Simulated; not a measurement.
# Vanadium, bcc: B3LYP at the BLYP geometry

How do the levels change when part of the exchange is made exact, and what does it cost? Spin polarisation is left out. The cell comes from an earlier BLYP relaxation. Exact exchange is dear, so the k-mesh is coarse, and BLYP is run on the same mesh for comparison.

Program: an electronic-structure code. Level of theory: DFT, plane waves (420 eV) with PBE-made PAW files, scalar-relativistic; functionals as named at each step. These are calculated values, not measurements.

**Experimental background.**

Inelastic x-ray scattering and diffraction on single crystals in a diamond anvil cell, with helium or neon as the medium, place the onset of the rhombohedral (R-3m) distortion between 34 and 39 GPa at room temperature [3]. Earlier powder diffraction, quoted in the same paper, put the transition at 69 GPa [3]. The onset depends on how hydrostatic the pressure is, which may explain part of the difference.

Four-wire resistance of a 100 nm film grown by molecular beam epitaxy on Si/Si-N shows superconductivity setting in at about 5.2 K, in nominally zero field [4]. A 30 nm evaporated film on oxidised silicon has Tc = 4.18 K [5]. Both lie below the usual bulk value of about 5.4 K.

Electronic Raman scattering from an electropolished single crystal gives an electron-phonon coupling constant of 0.87, between the transport and McMillan values tabulated with it [2].

Dynamic nanoindentation of an ultra-fine-grained polycrystal (200 nm grains) gives a Young's modulus of 144 ± 1 GPa [1]. This is high against the usual 130 GPa or so.

Resonant soft x-ray Bragg diffraction from a V/Fe superlattice on MgO(001) gives peaks in the real refractive index of vanadium of 1.0065 at 513.6 eV (L3) and 1.0033 at 520.4 eV (L2) [6].

Sources

[1] "Dynamic nanoindentation testing: is there an influence on a material’s hardness?" (2017, doi:10.1080/21663831.2017.1331384)
[2] "Electronic Raman scattering in metals: effects of electron-phonon coupling" (2012, arXiv:1204.4582)
[3] "Phonon triggered rhombohedral lattice distortion in vanadium at high pressure" (2016, doi:10.1038/srep31887)
[4] "Crystal-Chemical Origins of the Ultrahigh Conductivity of Metallic Delafossites" (2023, arXiv:2308.14257)
[5] "On the origin of the controversial electrostatic field effect in superconductors" (2021, doi:10.1038/s41467-021-22998-0)
[6] "Refractive index of vanadium determined by resonant diffraction of soft x-rays" (2012, arXiv:1201.0109)

The runs below aren't set against these values.

## Step 1: Starting point

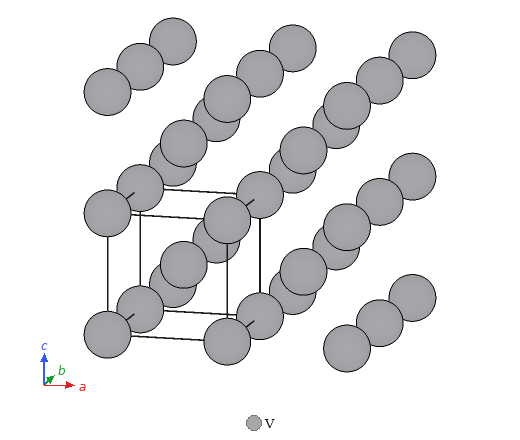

The structure, seen slightly off an axis (vanadium grey). 2×2×2 conventional cells are drawn; the run uses a primitive one. Any atoms on the faces are drawn again on the opposite ones.

As a file:

```xyz
1
Lattice="-1.5134 1.5134 1.5134 1.5134 -1.5134 1.5134 1.5134 1.5134 -1.5134" Properties=species:S:1:pos:R:3 pbc="T T T"
V     0.0000    0.0000    0.0000
```

## Step 2: BLYP, coarse mesh

The run with BLYP.

input.yaml

```yaml
crystal:
  lattice:
    - [-1.513374162, 1.513374162, 1.513374162]
    - [1.513374162, -1.513374162, 1.513374162]
    - [1.513374162, 1.513374162, -1.513374162]
  atoms:
    - { symbol: V, position: [0.0, 0.0, 0.0] }
hamiltonian:
  xc: blyp
  pseudopotentials:
    kind: paw
    paw:
      V: "pseudopotentials/V.paw"
basis:
  ecutwfc: 420
  fft_grid_basis: typed
kpoints:
  mp_grid: { grid: [8, 8, 8], shift: [0, 0, 0] }
magnetization:
  spin_polarized: false
scf:
  occupations: { method: fermi_dirac, width: 0.1 }
```

The log of the run, shortened:

```text
Warning: RAYON_NUM_THREADS=4 ignored (pool sized by the plan → 4); use --threads N
[...]
Pseudopotentials: kind: paw
Pseudopotential: V, paw, valence charge 13, recommended cutoff 420 eV (normal), <dir>
Functional definition: BLYP
[...]
Crystal: 1 atoms, lattice volume = 13.864 Å³
Basis set: ecut = 420 eV, 249 PW (Γ), exchange–correlation on 36×36×36 points (8 copies of the dense FFT grid, shifted against one another)
Bands: 11, of which v1, the nominal top of the filled ones, is band 7 counted from 1 (6 counted from 0)
Symmetry: 48 space group operations
Space group: Im-3m (ITA 229), of the structure as read, at distance tolerance 2.4e-5 Å
k-points: 29 of 512
[...]
SCF iter   1: F=—  HF=-2918.988722 eV  |F-HF|=—  |Δ(HF+E_count)|=         —  Δρ=2.31e-2  dr2=6.77e-2  ethr=1.77e-3  ⟨swp⟩=4.1  Hψ=1585  notcnv=0
[...]
SCF iter   6: F=-2918.970366 eV  HF=-2918.970366 eV  |F-HF|=1.21e-10  |Δ(HF+E_count)|=   4.99e-8  Δρ=1.19e-6  dr2=1.02e-10  ethr=1.99e-10  ⟨swp⟩=1.0  Hψ=845  notcnv=0
[...]
SCF converged after 6 iterations
Free energy (F): -2918.970366 eV
[...]
E sigma→0 (E₀):  -2918.944007 eV
Entropy (-TS):   -0.052718 eV (-52.718 meV/atom)
Fermi energy:    16.489627 eV
[...]
```

Run time: 0.27 s. Hardware: 4 threads of an x86-64 CPU, shared host; peak memory 0.3 GiB.

## Step 3: B3LYP, coarse mesh

The run with B3LYP.

Changes to input.yaml since step 2:

```diff
@@ -8,3 +8,3 @@
 hamiltonian:
-  xc: blyp
+  xc: b3lyp
   pseudopotentials:
```

The log of the run, shortened:

```text
Warning: RAYON_NUM_THREADS=4 ignored (pool sized by the plan → 4); use --threads N
[...]
[... 2 set-up lines as earlier in the session ...]
Functional definition: B3LYP
[...]
Crystal: 1 atoms, lattice volume = 13.864 Å³
Basis set: ecut = 420 eV, 249 PW (Γ), exchange–correlation on 36×36×36 points (8 copies of the dense FFT grid, shifted against one another)
Bands: 11, of which v1, the nominal top of the filled ones, is band 7 counted from 1 (6 counted from 0)
[... 2 set-up lines as earlier in the session ...]
k-points: 29 of 512
[...]
SCF iter   1: F=—  HF=-2917.737633 eV  |F-HF|=—  |Δ(HF+E_count)|=         —  Δρ=2.21e-2  dr2=6.21e-2  ethr=1.77e-3  ⟨swp⟩=5.5  Hψ=1223  notcnv=0
[...]
Frozen-core exchange: fock
[...]
SCF 2 stopped early in 6 iterations: F = -2916.958435 eV  dr2 = 8.36e-6
[...]
hybrid outer 2: dexx = +1.474e-4 eV, tail = 4.35e-7 eV, Δε = 3.34e-2 eV (about 2.93e-3 eV left of the loop's levels)
hybrid SCF converged: 2 outer / 11 inner (+7 warm-up), last move |dexx| = 1.47e-4 eV, tail = 4.35e-7 eV
Stability not checked: this state was not tested for a lower state beside it, because the functional holds exact exchange (a hybrid, or Hartree-Fock), whose exchange loop this test does not read (fock_operator; see scf.lower_state_search)
Free energy (F): -2916.958389 eV
Frozen-core exchange: fock
[...]
E sigma→0 (E₀):  -2916.944779 eV
Entropy (-TS):   -0.027219 eV (-27.219 meV/atom)
Fermi energy:    16.127479 eV
[...]
--- Band table (eV; the first three rows and the last of 29) ---
  k-point 0: bands = ["-51.8458", "-23.9064", "-23.9064", "-23.9064", "8.5374", "17.0360", "17.0360", "17.0360", "19.6197"]
[...]
  guard bands above this table: 2 of the run's 11 bands. The solve was not asked for them (output.publish_guard_bands: true or output.eigenvalues: true publishes all)
```

Wall time 4.1 s (4 threads of an x86-64 CPU, shared host); peak memory 0.93 GiB.

## Step 4: Side by side

```csv
functional,gap on the mesh,Fermi energy (eV),SCF cycles,exchange loops,CPU time
BLYP,none (levels filled in part),16.490,6,-,0.49 s
B3LYP,none (levels filled in part),16.127,18,2,12 s
```

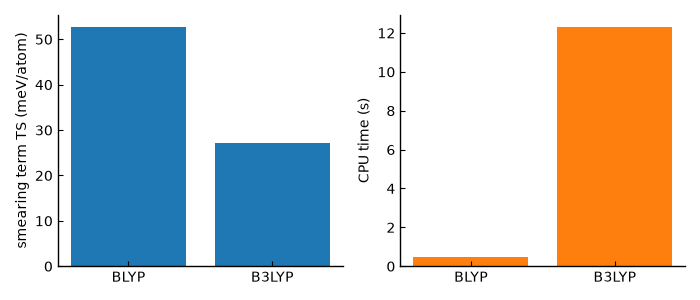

Smearing term and CPU time by functional.

## Step 5: Results

```
                         quantity                         value
                        BLYP: gap  none (levels filled in part)
                       B3LYP: gap  none (levels filled in part)
B3LYP: SCF cycles, exchange loops                         18, 2
B3LYP: CPU time over that of BLYP                            25
```

**Reading.** Both BLYP and B3LYP leave levels filled in part. The hybrid took 25 times as much CPU time as BLYP on the same settings. The exchange operator of B3LYP was renewed in 2 outer loops. Absolute energies differ from functional to functional, by eV per atom at times, and say nothing by themselves.
